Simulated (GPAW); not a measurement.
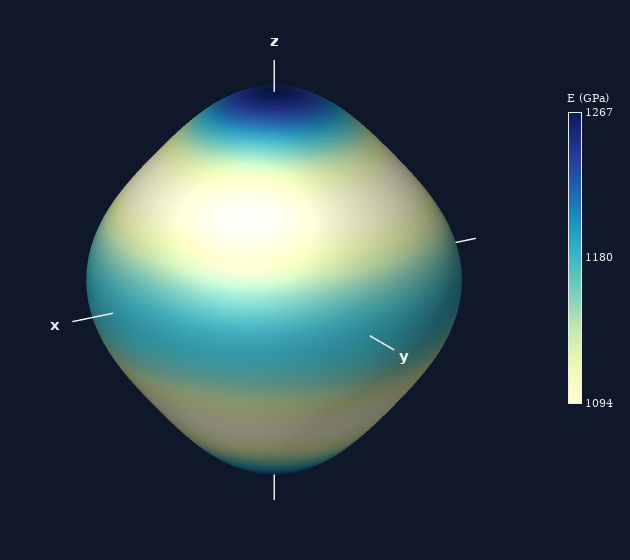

Plotted: Young's modulus as a surface whose radius and colour give its value in each direction for C, space group P6_3/mmc (No. 194).

Starting cell:
```yaml
crystal:
  lattice:
    - [2.50770, 0.00000, 0.00000]
    - [-1.25385, 2.17174, 0.00000]
    - [0.00000, 0.00000, 8.27077]
  atoms:
    - { symbol: C, position: [0.66667, 0.33333, 0.84447] }
    - { symbol: C, position: [0.33333, 0.66667, 0.15553] }
    - { symbol: C, position: [0.33333, 0.66667, 0.34447] }
    - { symbol: C, position: [0.66667, 0.33333, 0.65553] }
    - { symbol: C, position: [0.00000, 0.00000, 0.90704] }
    - { symbol: C, position: [0.00000, 0.00000, 0.09296] }
    - { symbol: C, position: [0.00000, 0.00000, 0.40704] }
    - { symbol: C, position: [0.00000, 0.00000, 0.59296] }
```

Method: PAW DFT in plane waves, on a grid or in atomic orbitals, no spin polarisation; elastic constants in Voigt order on the axes of the given cell (GPAW 26.7.0). Level: PW91 with D4.

- k mesh: 9×9×3
- occupations: Fermi–Dirac
- smearing width: 0.05 eV
- potentials: PAW data sets made by gpaw setup for the functional
- wave cutoff: 800 eV
- read at: relaxed cell
- program settings: basis pw, grid held yes

The cell shown is the relaxed one, at which the result was read.

Between which limits does E lie over all directions?

Over all directions E runs from 1094 to 1267 GPa, a ratio of 1.16.

What is E along the Cartesian axes and along their diagonal?

E is 1184 GPa along x, 1184 GPa along y and 1267 GPa along z, and 1098 GPa along the body diagonal x + y + z.

Run time: the PW91+D4 elastic-constant run behind this (8 atoms in its input) needed 28 min on one thread of Arm Neoverse V2. The host was shared, so the time is rough.
